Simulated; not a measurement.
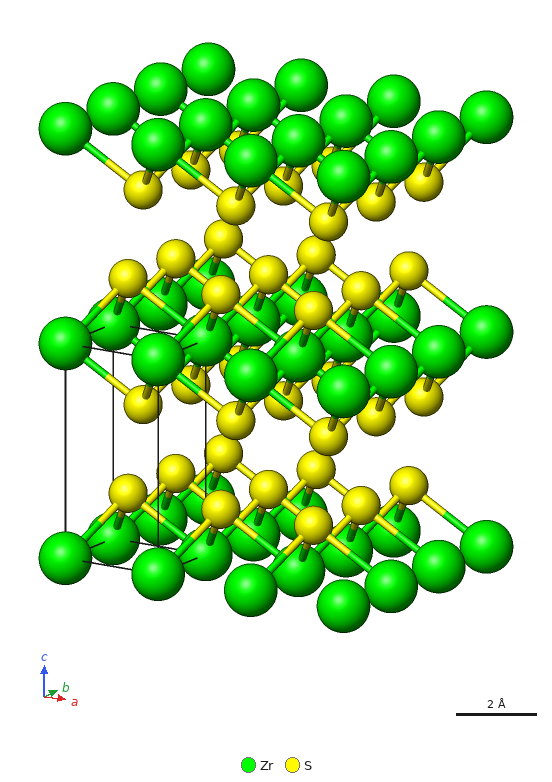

The structure (ball-and-stick view of the cell of the calculation, repeated 3 × 3 × 2, seen slightly off an axis).

## Run report: ZrS$_{2}$, phonon calculation

The run: phonon calculation of ZrS$_{2}$ (P-3m1, 3 atoms in the cell). Method and program: DFT, r2SCAN, PAW with the program's default frozen-core files, scalar-relativistic; harmonic phonons by finite displacements, no spin polarisation.

The structure derives from a Materials Project entry. It belongs to a series of runs on one base structure; here: zone-centre phonons by PAW under 7 GPa.

**The input**
```yaml
crystal:
  lattice:
    - [3.59316523262, 0.0, 0.0]
    - [-1.79658261631, 3.11177237144, 0.0]
    - [0.0, 0.0, 5.46535060389]
  atoms:
    - { symbol: Zr, position: [0.0, 0.0, 0.0] }
    - { symbol: S, position: [0.666666666667, 0.333333333333, 0.734197913121] }
    - { symbol: S, position: [0.333333333333, 0.666666666667, 0.265802086879] }
kpoints:
  mp_grid: { grid: [8, 8, 4] }
scf:
  occupations: { method: fixed }
hamiltonian:
  xc: r2scan
  pseudopotentials: { kind: paw }
phonons:
  supercell: [1, 1, 1]
```

Launched with:
```bash
dft run input.yaml --threads 1 --pin off --max-ram 3072MiB --backend cpu --events-out ev --progress --plain --runs-dir out
```

**Log**
```
Engine: dft, x86_64-unknown-linux-gnu
Pseudopotentials: kind: paw
Pseudopotential: Zr, paw, valence charge 12, recommended cutoff 500 eV (meta_gga), Zr.paw
Pseudopotential: S, paw, valence charge 6, recommended cutoff 500 eV (meta_gga), S.paw
Functional definition: r2SCAN
  parameter k0 = 0.174
  parameter k1 = 0.065
  parameter a1 = 4.9479
  exchange = r2scan_x(k0 = k0, k1 = k1, a1 = a1)
  correlation = r2scan_c
Crystal: 3 atoms, lattice volume = 61.109 Å³
Basis set: ecut = 500 eV, 1543 PW (Γ), exchange–correlation on 135×135×200 points (125 copies of the dense FFT grid, shifted against one another)
Bands: 16, of which v1, the nominal top of the filled ones, is band 12 counted from 1 (11 counted from 0)
Symmetry: 12 space group operations
k-points: 35 of 256
Non-local potential: Zr, projectors of the file, l = 0: 3, l = 1: 2, l = 2: 2, l = 3: 2
Non-local potential: S, projectors of the file, l = 0: 2, l = 1: 2, l = 2: 2
PAW form: soft (Blöchl's): semilocal exchange-correlation on the pseudo side does not see the compensation charge
PAW frozen core: Zr, regenerated for the run's functional (the file was generated under x = pbe(κ = 0.804, μ = 0.2195149727645171), c = pbe(β = 0.06672455060314922))
PAW frozen core: S, regenerated for the run's functional (the file was generated under x = pbe(κ = 0.804, μ = 0.2195149727645171), c = pbe(β = 0.06672455060314922))
PAW one-centre angular grid: Zr, 590 points (default); XC on 160 Gauss nodes
PAW one-centre angular grid: S, 302 points (default); XC on 160 Gauss nodes
Initial density: superposition of atomic densities (neutral atoms: chi_scale 0, normalization atom), corrected by the library's trained network
Initial wavefunctions: pseudopotential atomic-orbital guess
Functional: x = r2scan, c = r2scan; τ floored in thin density (d = 2e-4 eV/Å³)
SCF iter   1: F=—  HF=-6011.843283 eV  |F-HF|=—  |Δ(HF+E_count)|=         —  Δρ=8.54e-3  dr2=8.55e-2  dr2_τ=3.97e-2  ethr=1.77e-3  ⟨swp⟩=4.9  Hψ=2817  notcnv=0  defer=66
preconditioner: auto → Resta (q_TF=auto, 2.335 Å⁻¹)  ε∞=5.7  [insulator: Δε(μ)=0.741 eV  Ē_g=8.743 eV  n_scr=22 (ndim 8)  ℏωp=19.0 eV  f_vac=0.003  ε∞_Penn≈5.7]
SCF iter   2: F=—  HF=-6011.870166 eV  |F-HF|=—  |Δ(HF+E_count)|=   2.69e-2  Δρ=4.06e-3  dr2=9.79e-3  dr2_τ=1.45e-3  ethr=3.56e-4  ⟨swp⟩=3.0  Hψ=1317  notcnv=0  defer=68
SCF iter   3: F=—  HF=-6011.869626 eV  |F-HF|=—  |Δ(HF+E_count)|=   5.40e-4  Δρ=1.34e-3  dr2=6.81e-4  dr2_τ=4.31e-5  ethr=4.08e-5  ⟨swp⟩=2.7  Hψ=961  notcnv=0  defer=70
SCF iter   4: F=—  HF=-6011.869757 eV  |F-HF|=—  |Δ(HF+E_count)|=   1.31e-4  Δρ=1.73e-4  dr2=2.26e-5  dr2_τ=1.60e-6  ethr=2.84e-6  ⟨swp⟩=2.7  Hψ=952  notcnv=0  defer=70
SCF iter   5: F=—  HF=-6011.869767 eV  |F-HF|=—  |Δ(HF+E_count)|=   1.01e-5  Δρ=3.81e-5  dr2=6.15e-7  dr2_τ=3.14e-8  ethr=9.41e-8  ⟨swp⟩=2.3  Hψ=869  notcnv=0
SCF iter   6: F=—  HF=-6011.869767 eV  |F-HF|=—  |Δ(HF+E_count)|=   6.94e-7  Δρ=6.40e-6  dr2=4.54e-8  dr2_τ=1.08e-9  ethr=2.56e-9  ⟨swp⟩=2.8  Hψ=997  notcnv=0
SCF iter   7: F=—  HF=-6011.869767 eV  |F-HF|=—  |Δ(HF+E_count)|=   1.66e-8  Δρ=1.46e-6  dr2=1.22e-9  dr2_τ=3.42e-11  ethr=1.89e-10  ⟨swp⟩=2.0  Hψ=768  notcnv=0
SCF iter   8: F=-6011.869767 eV  HF=-6011.869767 eV  |F-HF|=1.82e-11  |Δ(HF+E_count)|=  5.40e-10  Δρ=2.43e-7  dr2=2.31e-11  dr2_τ=2.17e-12  ethr=1.00e-12  ⟨swp⟩=6.1  Hψ=2765  notcnv=0
SCF 1 converged in 8 iterations: F = -6011.869767 eV  dr2 = 2.31e-11
  greatest PAW one-centre occupation: 0.989 electrons in one spin orbital (limit 2), on the Zr atom at site 0 (counted from 0), in its partial waves of l = 1
Initial density: handed on by an earlier stage of this run
Initial wavefunctions: those handed on with the density
iter 1 solved again at ethr=1.00e-12 eV; its pass at ethr=3.10e-3 eV (dr2=2.33e-11 eV) is discarded
SCF iter   1: F=—  HF=-6011.869767 eV  |F-HF|=—  |Δ(HF+E_count)|=         —  Δρ=2.43e-7  dr2=2.31e-11  dr2_τ=2.17e-12  ethr=1.00e-12  ⟨swp⟩=1.3  Hψ=2576  notcnv=0
preconditioner: auto → Resta (q_TF=auto, 2.335 Å⁻¹)  ε∞=5.9  [insulator: Δε(μ)=0.630 eV  Ē_g=8.584 eV  n_scr=22 (ndim 8)  ℏωp=19.0 eV  f_vac=0.002  ε∞_Penn≈5.9]
SCF iter   2: F=-6011.869767 eV  HF=-6011.869767 eV  |F-HF|=9.09e-12  |Δ(HF+E_count)|=  1.00e-11  Δρ=1.52e-7  dr2=9.47e-12  dr2_τ=5.34e-13  ethr=1.00e-12  ⟨swp⟩=3.3  Hψ=1563  notcnv=0
SCF 2 converged in 2 iterations: F = -6011.869767 eV  dr2 = 9.47e-12
Symmetry: 2 space group operations
k-points: 78 of 256 (time reversal used)
iter 1 solved again at ethr=5.07e-8 eV; its pass at ethr=3.10e-3 eV (dr2=1.22e-5 eV) is discarded
SCF iter   1: F=—  HF=-6011.869740 eV  |F-HF|=—  |Δ(HF+E_count)|=         —  Δρ=1.35e-4  dr2=1.11e-5  dr2_τ=9.51e-7  ethr=5.07e-8  ⟨swp⟩=3.0  Hψ=7473  notcnv=0  defer=156
SCF iter   2: F=—  HF=-6011.869739 eV  |F-HF|=—  |Δ(HF+E_count)|=   9.40e-7  Δρ=7.24e-5  dr2=3.06e-6  dr2_τ=8.24e-8  ethr=4.64e-8  ⟨swp⟩=2.0  Hψ=1803  notcnv=0  defer=79
SCF iter   3: F=—  HF=-6011.869740 eV  |F-HF|=—  |Δ(HF+E_count)|=   6.14e-7  Δρ=1.07e-5  dr2=5.96e-8  dr2_τ=2.14e-9  ethr=1.27e-8  ⟨swp⟩=2.0  Hψ=1853  notcnv=0  defer=21
SCF iter   4: F=—  HF=-6011.869740 eV  |F-HF|=—  |Δ(HF+E_count)|=   3.22e-7  Δρ=2.14e-6  dr2=3.26e-9  dr2_τ=3.96e-10  ethr=2.48e-10  ⟨swp⟩=2.0  Hψ=2033  notcnv=0  defer=4
SCF iter   5: F=—  HF=-6011.869740 eV  |F-HF|=—  |Δ(HF+E_count)|=  7.01e-10  Δρ=5.21e-7  dr2=2.75e-10  dr2_τ=3.32e-11  ethr=1.36e-11  ⟨swp⟩=2.0  Hψ=1853  notcnv=0  defer=4
SCF iter   6: F=—  HF=-6011.869740 eV  |F-HF|=—  |Δ(HF+E_count)|=  6.28e-11  Δρ=1.76e-7  dr2=2.31e-11  dr2_τ=1.74e-12  ethr=1.14e-12  ⟨swp⟩=2.3  Hψ=1820  notcnv=0  defer=4
SCF iter   7: F=-6011.869740 eV  HF=-6011.869740 eV  |F-HF|=9.09e-13  |Δ(HF+E_count)|=  1.09e-11  Δρ=4.24e-8  dr2=1.15e-12  dr2_τ=9.02e-14  ethr=1.00e-12  ⟨swp⟩=6.0  Hψ=5464  notcnv=0
SCF 3 converged in 7 iterations: F = -6011.869740 eV  dr2 = 1.15e-12
iter 1 solved again at ethr=3.38e-8 eV; its pass at ethr=3.10e-3 eV (dr2=8.11e-6 eV) is discarded
SCF iter   1: F=—  HF=-6011.869745 eV  |F-HF|=—  |Δ(HF+E_count)|=         —  Δρ=9.51e-5  dr2=5.96e-6  dr2_τ=4.25e-7  ethr=3.38e-8  ⟨swp⟩=2.8  Hψ=6448  notcnv=0  defer=96
preconditioner: auto → Resta (q_TF=auto, 2.335 Å⁻¹)  ε∞=5.9  [insulator: Δε(μ)=0.626 eV  Ē_g=8.582 eV  n_scr=22 (ndim 8)  ℏωp=19.0 eV  f_vac=0.002  ε∞_Penn≈5.9]
SCF iter   2: F=—  HF=-6011.869744 eV  |F-HF|=—  |Δ(HF+E_count)|=   5.54e-7  Δρ=5.05e-5  dr2=1.54e-6  dr2_τ=3.90e-8  ethr=2.48e-8  ⟨swp⟩=2.0  Hψ=1781  notcnv=0  defer=78
SCF iter   3: F=—  HF=-6011.869744 eV  |F-HF|=—  |Δ(HF+E_count)|=   1.23e-7  Δρ=8.47e-6  dr2=5.14e-8  dr2_τ=8.24e-9  ethr=6.42e-9  ⟨swp⟩=2.0  Hψ=1856  notcnv=0  defer=25
SCF iter   4: F=—  HF=-6011.869744 eV  |F-HF|=—  |Δ(HF+E_count)|=   1.77e-8  Δρ=3.51e-6  dr2=6.46e-9  dr2_τ=3.59e-10  ethr=2.14e-10  ⟨swp⟩=2.4  Hψ=2004  notcnv=0  defer=25
SCF iter   5: F=—  HF=-6011.869744 eV  |F-HF|=—  |Δ(HF+E_count)|=   4.24e-9  Δρ=5.26e-7  dr2=2.41e-10  dr2_τ=1.81e-11  ethr=2.69e-11  ⟨swp⟩=2.2  Hψ=1951  notcnv=0  defer=25
SCF iter   6: F=—  HF=-6011.869744 eV  |F-HF|=—  |Δ(HF+E_count)|=  9.37e-11  Δρ=1.22e-7  dr2=1.21e-11  dr2_τ=6.46e-13  ethr=1.00e-12  ⟨swp⟩=2.4  Hψ=1918  notcnv=0  defer=25
SCF iter   7: F=-6011.869744 eV  HF=-6011.869744 eV  |F-HF|=9.09e-13  |Δ(HF+E_count)|=  7.28e-12  Δρ=2.96e-8  dr2=5.19e-13  dr2_τ=4.53e-14  ethr=1.00e-12  ⟨swp⟩=5.7  Hψ=5196  notcnv=0
SCF 4 converged in 7 iterations: F = -6011.869744 eV  dr2 = 5.19e-13
iter 1 solved again at ethr=2.87e-12 eV; its pass at ethr=3.10e-3 eV (dr2=6.88e-10 eV) is discarded
SCF iter   1: F=—  HF=-6011.869743 eV  |F-HF|=—  |Δ(HF+E_count)|=         —  Δρ=9.69e-7  dr2=5.92e-10  dr2_τ=2.46e-9  ethr=2.87e-12  ⟨swp⟩=3.1  Hψ=6749  notcnv=0  defer=78
preconditioner: auto → Resta (q_TF=auto, 2.335 Å⁻¹)  ε∞=5.9  [insulator: Δε(μ)=0.631 eV  Ē_g=8.586 eV  n_scr=22 (ndim 8)  ℏωp=19.0 eV  f_vac=0.002  ε∞_Penn≈5.9]
SCF iter   2: F=—  HF=-6011.869743 eV  |F-HF|=—  |Δ(HF+E_count)|=  4.67e-10  Δρ=5.42e-7  dr2=1.37e-10  dr2_τ=1.31e-11  ethr=2.47e-12  ⟨swp⟩=2.0  Hψ=1829  notcnv=0  defer=78
SCF iter   3: F=—  HF=-6011.869743 eV  |F-HF|=—  |Δ(HF+E_count)|=  4.55e-11  Δρ=1.56e-7  dr2=1.48e-11  dr2_τ=1.29e-12  ethr=1.00e-12  ⟨swp⟩=2.0  Hψ=1819  notcnv=0  defer=78
SCF iter   4: F=-6011.869743 eV  HF=-6011.869743 eV  |F-HF|=3.64e-12  |Δ(HF+E_count)|=  3.64e-12  Δρ=2.84e-8  dr2=4.63e-13  dr2_τ=3.72e-14  ethr=1.00e-12  ⟨swp⟩=5.7  Hψ=5137  notcnv=0
SCF 5 converged in 4 iterations: F = -6011.869743 eV  dr2 = 4.63e-13
SCF converged after 2 iterations
Free energy (F): -6011.869767 eV
Harris-Foulkes:  -6011.869767 eV  (|F-HF|=9.09e-12)
Internal energy: -6011.869767 eV  (E = F + TS)
E sigma→0 (E₀):  -6011.869767 eV
Fermi energy:    8.875199 eV
--- Per-component energies (eV) ---
  E_band       = -146.113448
  E_kinetic    = 549.519665
  E_local      = -1116.993889  (includes V_loc(G=0)·N_el)
  E_nonlocal   = 133.921943
  E_hartree    = 379.722089
  E_xc         = -341.788226
  E_vxc        = -403.124511  (∫ρ·V_xc dr)
  E_paw        = -4189.214573  (= ΣΔE_a)
  E_vpaw       = -89.965018  (= ΣTr[D̂ρ^β])
  E_aug_tail   = 0.000013  (compensation charges beyond the density's cutoff)
  E_vtau       = 21.084158  (kinetic-family band-sum trace: ∫τ·v_τ [+ j·A + Jᵃ·Aᵃ] dr)
  E_ewald      = -1426.652512
  E_core_change = -0.384275  (= ΣΔE_core)
  E_smearing   = -0.000000  (= −TS)
  E_closure    = 0.000000  (closes the sum)
  Σ components = -6011.869767   (vs F -6011.869767, Δ=0.00e0)
--- Forces (eV/Å), atoms counted from 1 ---
  atom   1  Zr     0.00000000     0.00000000     0.00000000
  atom   2  S      0.00000000    -0.00000000    -0.00056560
  atom   3  S     -0.00000000     0.00000000     0.00056560
  max |Σ_I F_I| component: 1.08e-19 eV/Å
--- Band table (eV; the first three rows and the last of 35) ---
  k-point 0: bands = ["-42.0650", "-19.4663", "-19.2758", "-19.2758", "-5.2747", "-3.2500", "3.3421", "5.3830", "5.3830", "8.3688", "8.3688", "8.8752", "10.3384", "10.3384", "11.0972", "13.4944"]
  k-point 1: bands = ["-42.0650", "-19.4675", "-19.2758", "-19.2758", "-5.0604", "-3.6132", "3.9991", "5.4334", "5.4334", "7.6956", "8.1942", "8.1942", "10.2952", "10.2952", "11.4299", "13.8873"]
  k-point 2: bands = ["-42.0650", "-19.4687", "-19.2758", "-19.2758", "-4.6550", "-4.1538", "5.2285", "5.4879", "5.4879", "6.1449", "8.0275", "8.0275", "10.2496", "10.2496", "11.5625", "14.3340"]
  k-point 34: bands = ["-42.0350", "-19.5546", "-19.4597", "-19.3764", "-3.8373", "-3.5206", "4.1898", "4.4760", "5.6218", "5.7715", "6.4892", "6.8703", "10.8094", "11.8610", "11.9193", "14.2063"]
--- Phonons: 3 displaced members + reference (amplitude 0.0025 Å, Σ member SCF iterations 18) ---
  symmetry images taken by strict's conditions (phonons.symmetry_images: auto; settled by no image being taken that strict refuses)
  ASR residual: 3.741e-4 → 0.000e0 eV/Å²; symmetrization residual: 7.257e-5 eV/Å²
  largest component of a force at the reference: 5.7e-4 eV/Å
  ASR residual per site (eV/Å²): 2.87e-4 3.74e-4 3.74e-4
  Γ frequencies (cm⁻¹): 0.00 0.00 0.00 182.69 182.69 270.14 270.14 345.93 353.46
  density of states and harmonic sums: on the 20×20×11 q-mesh, interpolated from the force constants of a 1×1×1 supercell (no non-analytic term)
  largest difference from the sums on the solved wave vectors: F 4.83e-1 eV, S 7.41e-4 and C_V 2.58e-4 eV/K
  zero-point energy: 0.117381 eV/cell   skipped modes (ω ≤ 0): 3   left out of the sums: 7.58e-5 of the cell's modes: C_V's classical limit lies that fraction below 3 k_B per atom; for a crystal, a wire or a layer, F and S can be off by more, and a phonons.interpolated_qmesh denser along its periods is the remedy for the sampling
```

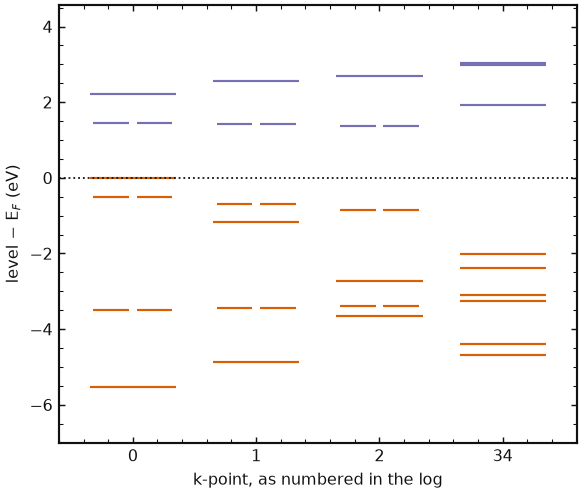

Kohn–Sham levels near the Fermi level (dotted) at the few k-points that the log prints; levels within 0.02 eV of each other stand side by side. Among these points the highest filled and lowest empty levels are 1.37 eV apart; the gap on the full mesh, 0.63 eV, has an edge at a point that isn't printed.

**Results in brief**

| quantity | value |
| --- | --- |
| outcome | converged |
| space group (tolerance 0.01 Å) | P-3m1 (164) |
| electrons treated | 24 |
| free energy | −6011.8698 eV |
| Fermi energy | 8.875 eV |
| gap on the k-point mesh | 0.63 eV |
| largest force (length of the vector) | 0.001 eV/Å |
| hardware | 1 thread of Intel Xeon (Granite Rapids), 96 GiB of memory available, shared host |
| wall time | 27 s |
| peak memory | 0.7 GiB |
